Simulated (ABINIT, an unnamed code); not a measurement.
# Tb (P6_3/mmc): phonons and their coupling to the electrons, part 3 of 6

Aim: phonons of metallic Tb (P6_3/mmc) and how strongly they couple to the electrons.

ABINIT 10.8.3; DFT PBE, scalar-relativistic, plane waves, PseudoDojo norm-conserving, 4f in core pseudopotentials.

So far. Step 4 (Ground state): The cell stands at -0.62 GPa: the relaxation ran with a smoothed and higher cutoff, and the difference is a stress of the finite basis. Step 5 (Zone-centre response): The acoustic modes at Γ come out as far as 1.6 cm⁻¹ from zero, where they should vanish, a small numerical error. The relaxed cell has a = 3.619, c = 5.682 Å (conventional setting).

**7. Interpolated phonon bands**

anaddb transforms the dynamical matrices to force constants and back along the path; points of the mesh come back as solved, but for the sum rule and, in polar crystals, the LO-TO term at Γ; the rest is interpolation.

Input file anaddb.abi:

```
ddb_filepath "all_DDB"
output_file "anaddb.abo"
outdata_prefix "anaddb"
ifcflag 1
ngqpt 3 3 2
nqshft 1
q1shft 0.0 0.0 0.0
asr 1
chneut 0
dipdip 0
dipquad 0
quadquad 0
enunit 0
eivec 0
nph1l 93
qph1l 
    0.0 0.0 0.0 1.0
    0.05 0.0 0.0 1.0
    0.1 0.0 0.0 1.0
    0.15 0.0 0.0 1.0
    0.2 0.0 0.0 1.0
    0.25 0.0 0.0 1.0
    0.3 0.0 0.0 1.0
    0.35 0.0 0.0 1.0
    0.4 0.0 0.0 1.0
    0.45 0.0 0.0 1.0
    0.5 0.0 0.0 1.0
    0.48333333 0.03333333 0.0 1.0
    0.46666667 0.06666667 0.0 1.0
    0.45 0.1 0.0 1.0
    0.43333333 0.13333333 0.0 1.0
    0.41666667 0.16666667 0.0 1.0
    0.4 0.2 0.0 1.0
    0.38333333 0.23333333 0.0 1.0
    0.36666667 0.26666667 0.0 1.0
    0.35 0.3 0.0 1.0
    0.33333333 0.33333333 0.0 1.0
    0.3 0.3 0.0 1.0
    0.26666667 0.26666667 0.0 1.0
    0.23333333 0.23333333 0.0 1.0
    0.2 0.2 0.0 1.0
    0.16666667 0.16666667 0.0 1.0
    0.13333333 0.13333333 0.0 1.0
    0.1 0.1 0.0 1.0
    0.06666667 0.06666667 0.0 1.0
    0.03333333 0.03333333 0.0 1.0
    0.0 0.0 0.0 1.0
    0.0 0.0 0.05 1.0
    0.0 0.0 0.1 1.0
    0.0 0.0 0.15 1.0
    0.0 0.0 0.2 1.0
    0.0 0.0 0.25 1.0
    0.0 0.0 0.3 1.0
    0.0 0.0 0.35 1.0
    0.0 0.0 0.4 1.0
    0.0 0.0 0.45 1.0
    0.0 0.0 0.5 1.0
    0.05 0.0 0.5 1.0
    0.1 0.0 0.5 1.0
    0.15 0.0 0.5 1.0
    0.2 0.0 0.5 1.0
    0.25 0.0 0.5 1.0
    0.3 0.0 0.5 1.0
    0.35 0.0 0.5 1.0
    0.4 0.0 0.5 1.0
    0.45 0.0 0.5 1.0
    0.5 0.0 0.5 1.0
    0.48333333 0.03333333 0.5 1.0
    0.46666667 0.06666667 0.5 1.0
    0.45 0.1 0.5 1.0
    0.43333333 0.13333333 0.5 1.0
    0.41666667 0.16666667 0.5 1.0
    0.4 0.2 0.5 1.0
    0.38333333 0.23333333 0.5 1.0
    0.36666667 0.26666667 0.5 1.0
    0.35 0.3 0.5 1.0
    0.33333333 0.33333333 0.5 1.0
    0.3 0.3 0.5 1.0
    0.26666667 0.26666667 0.5 1.0
    0.23333333 0.23333333 0.5 1.0
    0.2 0.2 0.5 1.0
    0.16666667 0.16666667 0.5 1.0
    0.13333333 0.13333333 0.5 1.0
    0.1 0.1 0.5 1.0
    0.06666667 0.06666667 0.5 1.0
    0.03333333 0.03333333 0.5 1.0
    0.0 0.0 0.5 1.0
    0.5 0.0 0.5 1.0
    0.5 0.0 0.45 1.0
    0.5 0.0 0.4 1.0
    0.5 0.0 0.35 1.0
    0.5 0.0 0.3 1.0
    0.5 0.0 0.25 1.0
    0.5 0.0 0.2 1.0
    0.5 0.0 0.15 1.0
    0.5 0.0 0.1 1.0
    0.5 0.0 0.05 1.0
    0.5 0.0 0.0 1.0
    0.33333333 0.33333333 0.5 1.0
    0.33333333 0.33333333 0.45 1.0
    0.33333333 0.33333333 0.4 1.0
    0.33333333 0.33333333 0.35 1.0
    0.33333333 0.33333333 0.3 1.0
    0.33333333 0.33333333 0.25 1.0
    0.33333333 0.33333333 0.2 1.0
    0.33333333 0.33333333 0.15 1.0
    0.33333333 0.33333333 0.1 1.0
    0.33333333 0.33333333 0.05 1.0
    0.33333333 0.33333333 0.0 1.0
```

Input file mrgddb.in:

```
all_DDB
merged
6
dfpt_gammao_DDB
dfpt_qo_DS1_DDB
dfpt_qo_DS2_DDB
dfpt_qo_DS3_DDB
dfpt_qo_DS4_DDB
dfpt_qo_DS5_DDB
```

Started as:

```console
> mrgddb < mrgddb.in > mrgddb.log
> OMP_NUM_THREADS=1 anaddb anaddb.abi > anaddb.log
```

Numbers of over 12 decimals in the logs are rounded to 6 here.

anaddb.abo, the main output file:

```text
[banners, grids, parts of the stress and lines that vanish by symmetry left out]
-outvars_anaddb: echo values of input variables ----------------------

 Flags :
[...]
Phonon wavevector (reduced coordinates) :  0.00000  0.00000  0.00000
 Phonon energies in Hartree :
[...]
Phonon frequencies in cm-1    :
-  0.000000E+00  0.000000E+00  0.000000E+00  6.132483E+01  6.132483E+01
-  1.039484E+02
[...]
Phonon wavevector (reduced coordinates) :  0.05000  0.00000  0.00000
 Phonon energies in Hartree :
[...]
Phonon frequencies in cm-1    :
-  1.003778E+01  1.019281E+01  1.545999E+01  6.236941E+01  6.273815E+01
-  1.040602E+02
[...]
Phonon wavevector (reduced coordinates) :  0.10000  0.00000  0.00000
 Phonon energies in Hartree :
[...]
Phonon frequencies in cm-1    :
-  1.967992E+01  1.985298E+01  3.046937E+01  6.528427E+01  6.659618E+01
-  1.043196E+02
[...]
Phonon wavevector (reduced coordinates) :  0.15000  0.00000  0.00000
 Phonon energies in Hartree :
[...]
Phonon frequencies in cm-1    :
-  2.852325E+01  2.857518E+01  4.460182E+01  6.951480E+01  7.199370E+01
-  1.045303E+02
[...]
Phonon wavevector (reduced coordinates) :  0.20000  0.00000  0.00000
 Phonon energies in Hartree :
[...]
Phonon frequencies in cm-1    :
-  3.588242E+01  3.645464E+01  5.747809E+01  7.438241E+01  7.794511E+01
-  1.044567E+02
[...]
Phonon wavevector (reduced coordinates) :  0.25000  0.00000  0.00000
 Phonon energies in Hartree :
[...]
Phonon frequencies in cm-1    :
-  4.177572E+01  4.315526E+01  6.878479E+01  7.926029E+01  8.366185E+01
-  1.039198E+02
  Phonon wavevector (reduced coordinates) :  0.30000  0.00000  0.00000
 Phonon energies in Hartree :
[...]
Phonon frequencies in cm-1    :
-  4.620859E+01  4.861989E+01  7.828629E+01  8.366409E+01  8.862158E+01
-  1.028752E+02
  Phonon wavevector (reduced coordinates) :  0.35000  0.00000  0.00000
 Phonon energies in Hartree :
[...]
Phonon frequencies in cm-1    :
-  4.931248E+01  5.286653E+01  8.582870E+01  8.727448E+01  9.253082E+01
-  1.014552E+02
  Phonon wavevector (reduced coordinates) :  0.40000  0.00000  0.00000
 Phonon energies in Hartree :
[...]
Phonon frequencies in cm-1    :
-  5.129344E+01  5.593025E+01  8.991619E+01  9.133835E+01  9.524957E+01
-  9.996392E+01
  Phonon wavevector (reduced coordinates) :  0.45000  0.00000  0.00000
 Phonon energies in Hartree :
[...]
Phonon frequencies in cm-1    :
-  5.236997E+01  5.780561E+01  9.151447E+01  9.481409E+01  9.671115E+01
-  9.881237E+01
  Phonon wavevector (reduced coordinates) :  0.50000  0.00000  0.00000
 Phonon energies in Hartree :
[...]
Phonon frequencies in cm-1    :
-  5.270815E+01  5.844157E+01  9.204815E+01  9.615099E+01  9.701800E+01
-  9.837642E+01
  Phonon wavevector (reduced coordinates) :  0.48333  0.03333  0.00000
 Phonon energies in Hartree :
[...]
Phonon frequencies in cm-1    :
-  5.321330E+01  5.863802E+01  9.142304E+01  9.657795E+01  9.693110E+01
-  9.809385E+01
  Phonon wavevector (reduced coordinates) :  0.46667  0.06667  0.00000
 Phonon energies in Hartree :
[...]
Phonon frequencies in cm-1    :
-  5.467254E+01  5.922760E+01  8.999190E+01  9.667563E+01  9.725532E+01
-  9.742930E+01
  Phonon wavevector (reduced coordinates) :  0.45000  0.10000  0.00000
 Phonon energies in Hartree :
[...]
Phonon frequencies in cm-1    :
-  5.693226E+01  6.021009E+01  8.821085E+01  9.588801E+01  9.626713E+01
-  9.829160E+01
[...]
Phonon wavevector (reduced coordinates) :  0.10000  0.00000  0.50000
 Phonon energies in Hartree :
[...]
Phonon frequencies in cm-1    :
-  4.936354E+01  4.936354E+01  5.153461E+01  5.153461E+01  8.149444E+01
-  8.149444E+01
  Phonon wavevector (reduced coordinates) :  0.15000  0.00000  0.50000
 Phonon energies in Hartree :
[...]
Phonon frequencies in cm-1    :
-  5.350979E+01  5.350979E+01  5.678567E+01  5.678567E+01  8.296287E+01
-  8.296287E+01
  Phonon wavevector (reduced coordinates) :  0.20000  0.00000  0.50000
 Phonon energies in Hartree :
[...]
Phonon frequencies in cm-1    :
-  5.801327E+01  5.801327E+01  6.089276E+01  6.089276E+01  8.605395E+01
-  8.605395E+01
  Phonon wavevector (reduced coordinates) :  0.25000  0.00000  0.50000
 Phonon energies in Hartree :
[...]
Phonon frequencies in cm-1    :
-  6.226049E+01  6.226049E+01  6.311569E+01  6.311569E+01  9.068970E+01
-  9.068970E+01
  Phonon wavevector (reduced coordinates) :  0.30000  0.00000  0.50000
 Phonon energies in Hartree :
[...]
Phonon frequencies in cm-1    :
-  6.397817E+01  6.397817E+01  6.587053E+01  6.587053E+01  9.585977E+01
-  9.585977E+01
  Phonon wavevector (reduced coordinates) :  0.35000  0.00000  0.50000
 Phonon energies in Hartree :
[...]
Phonon frequencies in cm-1    :
-  6.420007E+01  6.420007E+01  6.866434E+01  6.866434E+01  1.005567E+02
-  1.005567E+02
[...]
Phonon wavevector (reduced coordinates) :  0.33333  0.33333  0.05000
 Phonon energies in Hartree :
[...]
Phonon frequencies in cm-1    :
-  7.225970E+01  7.225970E+01  8.039971E+01  8.039971E+01  9.270782E+01
-  1.008964E+02
  Phonon wavevector (reduced coordinates) :  0.33333  0.33333  0.00000
 Phonon energies in Hartree :
[...]
Phonon frequencies in cm-1    :
-  7.606731E+01  7.606731E+01  7.673471E+01  7.673471E+01  9.268883E+01
-  1.009768E+02
-
```

Read from the output:

| Item | Value |
| --- | --- |
| lowest frequency on the path | 0 cm⁻¹ |

Anaddb. Phonon branches along the path, in cm⁻¹:

```tsv
point	branch 1	branch 2	branch 3	branch 4	branch 5	branch 6
Γ	0	0	0	61	61	104
M	53	58	92	96	97	98
K	76	76	77	77	93	101
Γ	0	0	0	61	61	104
A	45	45	45	45	81	81
L	64	64	72	72	107	107
H	46	46	96	96	100	100
A	45	45	45	45	81	81
jump to L	64	64	72	72	107	107
M	53	58	92	96	97	98
jump to H	46	46	96	96	100	100
K	76	76	77	77	93	101
```

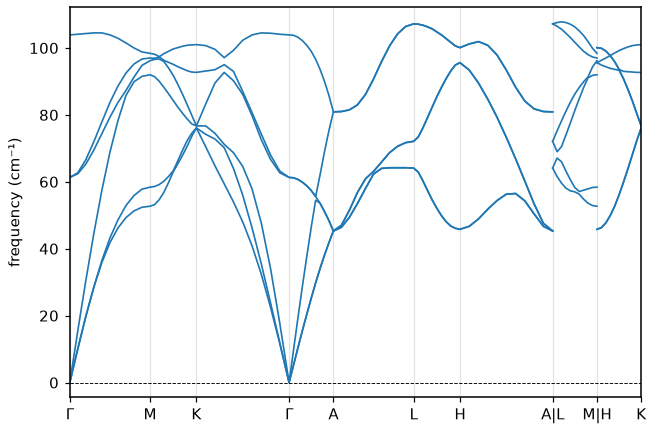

Phonon branches along the path.

All branches are real along the path.

**8. Density of states**

Sums over the zone need many more wavevectors than were solved, so the interpolation is sampled on a dense mesh.

Input file anaddb.abi:

```
ddb_filepath "all_DDB"
output_file "anaddb.abo"
outdata_prefix "anaddb"
ifcflag 1
ngqpt 3 3 2
nqshft 1
q1shft 0.0 0.0 0.0
asr 1
chneut 0
dipdip 0
dipquad 0
quadquad 0
prtdos 2
ng2qpt 14 14 8
dosdeltae 4.5563e-06
ntemper 11
temperinc 100.0
tempermin 0.0
```

Started as:

```console
> OMP_NUM_THREADS=1 anaddb anaddb.abi > anaddb.log
```

anaddb.abo, the main output file:

```text
-outvars_anaddb: echo values of input variables ----------------------

 Flags :
     ifcflag         1
 Miscellaneous information :
         asr         1
      chneut         0
 Interatomic Force Constants Inputs :
      dipdip         0
     dipquad         0
    quadquad         0
      ifcana         0
      ifcout         0
 Description of grid 1 :
        brav         1
       ngqpt         3         3         2
      nqshft         1
      q1shft
                     0.00000000E+00  0.00000000E+00  0.00000000E+00
 Phonon DOS information :
   dosdeltae  4.55630000E-06
    dossmear  4.55633525E-06
 Description of grid 2 (Fourier interp. or BZ sampling):
      ng2qpt        14        14         8
      ngrids         4
      q2shft         0.00000000E+00  0.00000000E+00  0.00000000E+00

================================================================================

 read the DDB information and perform some checks

  ==== Info on the Cryst% object ====
 Real(R)+Recip(G) space primitive vectors, cartesian coordinates (Bohr,Bohr^-1):
 R(1)=  6.8398453  0.0000000  0.0000000  G(1)=  0.1462021  0.0844098  0.0000000
 R(2)= -3.4199227  5.9234798  0.0000000  G(2)=  0.0000000  0.1688197  0.0000000
 R(3)=  0.0000000  0.0000000 10.7377727  G(3)=  0.0000000  0.0000000  0.0931292
 Unit cell volume ucvol=  4.3504823E+02 bohr^3
 Angles (23,13,12)=  9.00000000E+01  9.00000000E+01  1.20000000E+02 degrees
 Time-reversal symmetry is present
 Reduced atomic positions [iatom, xred, symbol]:
    1)    0.3333333  0.6666667  0.2500000  Tb
    2)    0.6666667  0.3333333  0.7500000  Tb

 DDB file with 6 blocks has been read.

================================================================================

 Calculation of the interatomic forces

       Homogeneous q point set in the B.Z.
 Grid q points  :       18
  1)   0.00000000E+00  0.00000000E+00  0.00000000E+00
  2)   3.33333333E-01  0.00000000E+00  0.00000000E+00
  3)  -3.33333333E-01  0.00000000E+00  0.00000000E+00
  4)   0.00000000E+00  3.33333333E-01  0.00000000E+00
  5)   3.33333333E-01  3.33333333E-01  0.00000000E+00
  6)  -3.33333333E-01  3.33333333E-01  0.00000000E+00
  7)   0.00000000E+00 -3.33333333E-01  0.00000000E+00
  8)   3.33333333E-01 -3.33333333E-01  0.00000000E+00
  9)  -3.33333333E-01 -3.33333333E-01  0.00000000E+00
 10)   0.00000000E+00  0.00000000E+00  5.00000000E-01
 11)   3.33333333E-01  0.00000000E+00  5.00000000E-01
 12)  -3.33333333E-01  0.00000000E+00  5.00000000E-01
 13)   0.00000000E+00  3.33333333E-01  5.00000000E-01
 14)   3.33333333E-01  3.33333333E-01  5.00000000E-01
 15)  -3.33333333E-01  3.33333333E-01  5.00000000E-01
 16)   0.00000000E+00 -3.33333333E-01  5.00000000E-01
 17)   3.33333333E-01 -3.33333333E-01  5.00000000E-01
 18)  -3.33333333E-01 -3.33333333E-01  5.00000000E-01

 The interatomic forces have been obtained

================================================================================

 Calculation of phonon density of states

 Average speed of sound partial sums:     0.9462300879E-03 (at units)
-                                   =           2.0701 [km/s]

 Debye frequency from partial sums:     0.4867447505E-03 (Ha)
-                                 =     0.3202626608E+01 (THz)
-Debye temperature from partial sums:     0.1537018357E+03 (K)

 Average speed of sound:     0.9934683838E-03 (at units)
-                      =           2.1734 [km/s]

 Debye frequency from DOS:     0.5110443293E-03 (Ha)
-                        =     0.3362510156E+01 (THz)
-Debye temperature from DOS:     0.1613750358E+03 (K)

-
```

Numbers from this step:

```
share of modes beyond 3i cm⁻¹ on the dense interpolated mesh : 0
zero-point energy per atom                                   : 14.04 meV
heat capacity at 300 K                                       : 24.65 J/(mol atoms K)
vibrational entropy at 300 K                                 : 51.47 J/(mol atoms K)
```

The phonon density of states has structure finer than the step of the table below, so its rows give means over 10 cm⁻¹, whole bins alone (the curve runs from -30 to 134 cm⁻¹). Peaks (cm⁻¹: height): 53.0: 0.117, 102.0: 0.211.

Tetrahedra. Phonon density of states against wavenumber; means over each step:

```tsv
wavenumber (cm⁻¹)	phonon density of states (1/cm⁻¹/cell)
0	1.8e-5
10	5.0e-4
20	0.00287
30	0.00815
40	0.0198
50	0.0902
60	0.0883
70	0.0700
80	0.0896
90	0.0907
100	0.130
110	0.00909
120	0
```

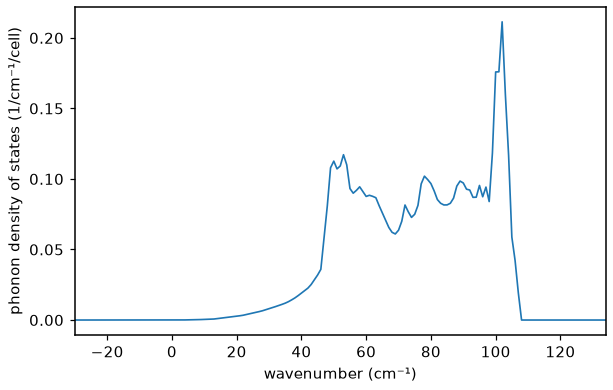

Phonon density of states against wavenumber.

Harmonic thermodynamic functions per atom, summed over the density of states scaled to three modes an atom; melting is ignored. Thermodynamic functions:

```tsv
T (K)	F_vib (meV/atom)	S (J/mol-atom/K)	C_V (J/mol-atom/K)
0	14.04	0	0
50	12.09	11.19	16.99
100	2.41	25.18	22.51
200	-33.03	41.53	24.3
300	-81.56	51.47	24.65
400	-138.8	58.58	24.78
500	-202.4	64.11	24.84
600	-271.3	68.65	24.87
700	-344.5	72.48	24.89
800	-421.4	75.81	24.9
900	-501.5	78.74	24.91
1000	-584.5	81.36	24.92
```

At 300 K the heat capacity has reached 99 % of the Dulong-Petit value.

**9. Levels on a dense mesh**

The coupling is a sum over pairs of states at the Fermi level and needs a much denser mesh than the density does.

Input file nscf.abi:

```
# bands on a dense mesh
iscf -2
getden_filepath "gso_DEN"
tolwfr 1.0d-16
nbdbuf 2
prtwf 1

# basis, mesh and filling
ecut 21.0
ngkpt 18 18 12
nshiftk 1
shiftk 0.0 0.0 0.0
istwfk *1
occopt 7
tsmear 0.01
nband 18
nstep 100
diemac 1000000.0
prtebands 0
prtgsr 0

# cell and atoms
acell 3*1.0 Angstrom
rprim 
    3.61949028 0.0 0.0
    -1.80974514 3.134570531 0.0
    0.0 0.0 5.682184591
ntypat 1
znucl 65
natom 2
typat 1 1
xred 
    1/3 2/3 0.25
    2/3 1/3 0.75
pp_dirpath "./pseudo"
pseudos "Tb.upf"
```

Started as:

```console
> OMP_NUM_THREADS=1 mpirun -n 4 abinit nscf.abi > nscf.log
```

nscf.abo, the main output file:

```text
[banners, grids, parts of the stress and lines that vanish by symmetry left out]
- input  file    -> nscf.abi
- output file    -> nscf.abo
- root for input  files -> nscfi
[...]
Symmetries : space group P6_3/m m c (#194); Bravais hP (primitive hexag.)
[...]
mpw =        2031          nfft =       43200          nkpt =         259
[...]
== DATASET  1 ==================================================================
[...]
cutoff_energies: {ecut:  21.0, pawecutdg:  -1.0, }
[...]
-outvars: echo values of variables after computation
            acell      1.8897261259E+00  1.8897261259E+00  1.8897261259E+00 Bohr
================================================================================
```

(Continued in part 4 of 6.)

[Host names and launcher messages were left out of these logs when they were recorded.]

[Logs are printed without paths, hosts, clocks, repeated set-up lines and the standing remarks that a program may print on its own settings, such as how far it seeks lower states.]

[Hosts, paths, dates, database ids (printed as entryN), source tags and the programs' standing remarks are cut or masked in the printed files.]
